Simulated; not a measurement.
# Band structure of MoTe₂

Three layers of MoTe₂, with a = 3.518 Å in the plane. These bands were calculated with the PBE functional (a plane-wave cutoff of 1800 eV and 12 × 12 × 1 k-points). Dots are the computed points. Zero is the top of the valence band.

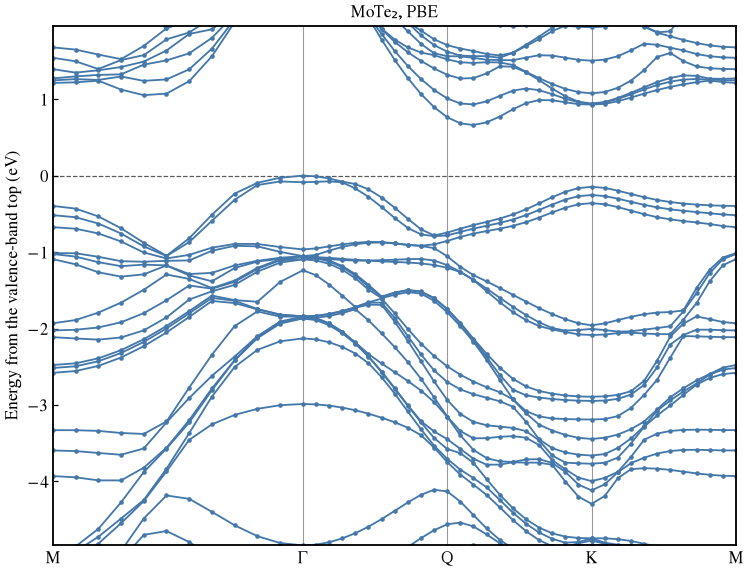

On the lines shown, the highest filled state is at Γ, the lowest empty one between Q and K (about 18 % of the way from Q). That makes an indirect gap of 0.66 eV. Vertical transitions start at 1.08 eV, at K. Spin–orbit coupling is left out.

Run time: 4.9 min on 4 threads of Arm Neoverse V1, shared host (SCF and bands, PBE+D3(BJ), Te2Mo, 9 atoms, k-mesh 12×12×1, cutoff 1800 eV).
